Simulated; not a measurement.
# AlBHF+ (doublet): trial inputs and their diagnosis

2 inputs are run for AlBHF+ (doublet) as typed; the log has to tell whether the result can be used and what must change.

The runs use an electronic-structure code, Gaussian basis; the settings change from run to run.

26 further runs of the same task are left out: 9 that didn't finish, 17 set aside as unsound or not needed.

## Step 1: The geometry

The geometry is a PBE0/def2-TZVP stationary point (not a proven minimum) of the parent state, kept for this charge and spin.

4 atoms, charge 1, spin multiplicity 2.

Atoms are counted from 1 here; the program's logs count them from 0.

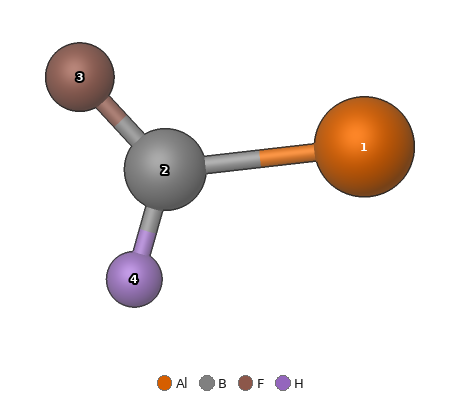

The geometry (aluminium orange, boron grey, fluorine brown, hydrogen purple); atoms are numbered from 1 in the order of the file.

## Step 2: Input 1

File in.yaml:

```yaml
crystal:
  periodic: [false, false, false]
  atoms:
    - {symbol: Al, position_ang: [0.000000, -0.075183, 1.427166]}
    - {symbol: B, position_ang: [0.000000, 0.523760, -0.596061]}
    - {symbol: F, position_ang: [0.000000, -0.282645, -1.649481]}
    - {symbol: H, position_ang: [0.000000, 1.722317, -0.719901]}
basis:
  gaussian: {orbitals: "6-31G*"}
total_charge: 1
magnetization: {spin_polarized: false, initial_magnetization: 1}
hamiltonian: {xc: {name: PBE}}
correlation: {method: caspt2, electrons: valence}
scf: {lower_state_search: off}
output: {forces: true}
```

Command:

```sh
$ dft run in.yaml --threads 1 --pin off --events-out ev --progress --plain --max-ram 2393MiB
```

The program printed:

```text
Error: YAML parse error: error: line 13 column 23: unknown variant `caspt2`, expected one of mp2, rpa, ccsd, ccsd_t, bccd, bccd_t, ccsdt, ccsdt_q, ccsdt_q_b, ccsdtq, fci, sc_nevpt2, fic_nevpt4_sd, fic_mrcisd_q, fic_mrcisd_q_relaxed
  --> <input>:13:23
   |
11 | magnetization: {spin_polarized: false, initial_magnetization: 1}
12 | hamiltonian: {xc: {name: PBE}}
13 | correlation: {method: caspt2, electrons: valence}
   |                       ^ unknown variant `caspt2`, expected one of mp2, rpa, ccsd, ccsd_t, bccd, bccd_t, ccsdt, ccsdt_q, ccsdt_q_b, ccsdtq, fci, sc_nevpt2, fic_nevpt4_sd, fic_mrcisd_q, fic_mrcisd_q_relaxed
14 | scf: {lower_state_search: off}
15 | output: {forces: true}
   |
```

It took 0.03 s on 1 thread of Arm Neoverse V1, shared host.

Diagnosis: The run was refused. The method's name isn't one that the program knows. To mend it, name one from the list in the message.

## Step 3: Input 2

File in.yaml:

```yaml
crystal:
  periodic: [false, false, false]
  atoms:
    - {symbol: Al, position_ang: [0.050000, 0.573760, -0.546061]}
    - {symbol: B, position_ang: [0.000000, 0.523760, -0.596061]}
    - {symbol: F, position_ang: [0.000000, -0.282645, -1.649481]}
    - {symbol: H, position_ang: [0.000000, 1.722317, -0.719901]}
basis:
  gaussian: {orbitals: cc-pVDZ}
total_charge: 1
magnetization: {spin_polarized: false, initial_magnetization: 1}
hamiltonian: {xc: {name: r2SCAN}}
correlation: {method: bccd_t, electrons: valence}
```

Launched as before.

The program printed, shortened:

```text
Functional definition: r2SCAN
  name "r2SCAN"
  cite "Furness, Kaplan, Ning, Perdew & Sun, J. Phys. Chem. Lett. 11, 8208 (2020) doi:10.1021/acs.jpclett.0c02405"
  cite "Furness, Kaplan, Ning, Perdew & Sun, J. Phys. Chem. Lett. 11, 9248 (2020) doi:10.1021/acs.jpclett.0c03077"
  parent r2scan
[...]
487 factors; integrals over basis functions are off by at most 1.2e-3 eV
[...]
a density is far from that of the atoms, so the factors are made again for it
565 factors; integrals over basis functions are off by at most 2.1e-4 eV
[...]
mean field -3330.30487322 eV, -122.3864467293 hartree, gradient 5.9e-6 eV, S^2 0.750000; 1 other end points of the search recorded, 0 dependent functions left out
7 core orbitals not correlated, not the lowest: weight in the atoms' cores, before any rotation towards them, 0.248 or more for the frozen orbitals, at most 0.232 for the correlated occupied ones
reference -3297.68186594 eV, -121.1875733243 hartree; 7, 6 occupied and 37, 38 virtual orbitals, 565 factors
second order -6.37593173 eV of doubles, -0.34178013 eV of singles
cycle   1  -6.62320267 eV  change    9.0e-2 eV  update   5.8e-2
[...]
cycle   9  -6.77166754 eV  change    1.0e-6 eV  update   1.6e-5
perturbative correction -0.09331294 eV, -0.0034291874 hartree
Total energy: -3304.54684642 eV, -121.4398567037 hartree
```

It took 10 s on 1 thread of Arm Neoverse V1, shared host.

What is wrong: The run converged, which proves nothing about the input. One atom lies on top of another. The shortest distance is 0.09 Å, against 1.20 Å in the geometry of step 1. Its energy belongs to another geometry. Fix: restore its position.

## Step 4: How the runs ended

```tsv
input	level	ended	cause	time
1	'caspt2'/6-31G*	refused	the method's name isn't one that the program knows	0.03 s
2	BCCD(T)/cc-pVDZ	converged	one atom lies on top of another	10 s
```

1 refused, 1 converged. The input that converges on a wrong geometry or spin is the dangerous one: no error points at it, so geometry and ⟨S²⟩ have to be checked.
